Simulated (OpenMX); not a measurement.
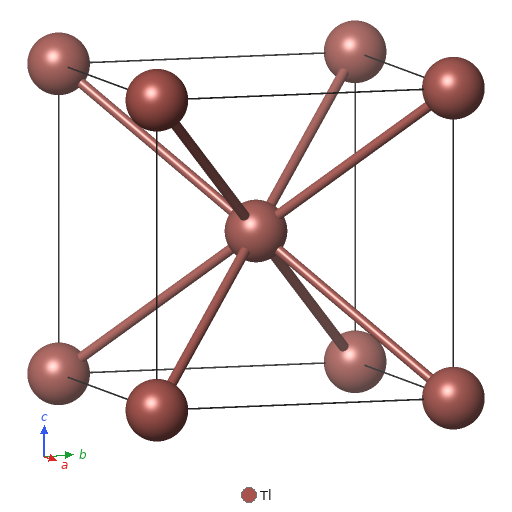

System: Tl, space group Im-3m (No. 229). The picture shows the conventional cell.

Starting cell:
```
Tl
1.0
    -1.95600    1.95600    1.95600
     1.95600   -1.95600    1.95600
     1.95600    1.95600   -1.95600
Tl
1
Direct
  0.00000 0.00000 0.00000
```

Computed with OpenMX 3.8.5: DFT in numerical atomic orbitals with pseudopotentials, collinear spins; energies at scaled volumes of the given cell, shape and fractions fixed, counted from the fit's minimum, third-order Birch-Murnaghan fit. Level: LDA, collinear spin.

- k mesh: 11×11×11
- occupations: Fermi–Dirac
- smearing width: 0.05 eV
- potentials: OpenMX 2013 LDA set
- program settings: basis quick, basis files Tl Tl8.0-s3p2d2, grid cutoff 6802.85 eV, grid points 36-36-36

What does the calculation give for the energy against volume? The volume takes the values 28.14, 28.74, 29.34, 29.93, 30.53, 31.13, 31.73 Å³/atom.

A third-order Birch–Murnaghan fit gives V0 = 28.23 Å³/atom, B0 = 42.4 GPa and B′ = 5.6. The energy rises from 0.06 meV/atom at volume 28.14 Å³/atom to 44.35 meV/atom at 31.73 Å³/atom.

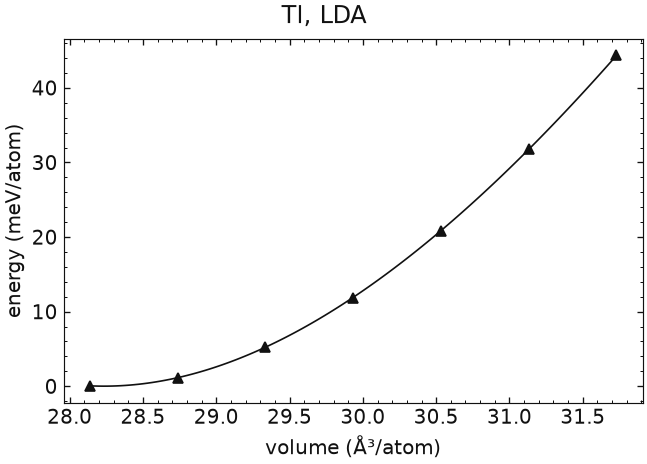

Caveats: few d functions beyond semicore; the fit and the printed pressures don't fully agree, or the minimum lies near the end of the range; spin-orbit coupling left out, heavy elements.

Run times: 7 of the runs behind this (LDA single point) took 47 to 62 s of wall time each (median 53 s), on one thread of Arm Neoverse V2. Launch command: `openmx Tl.dat -nt 1 > Tl.std`. The hosts were shared with other jobs.
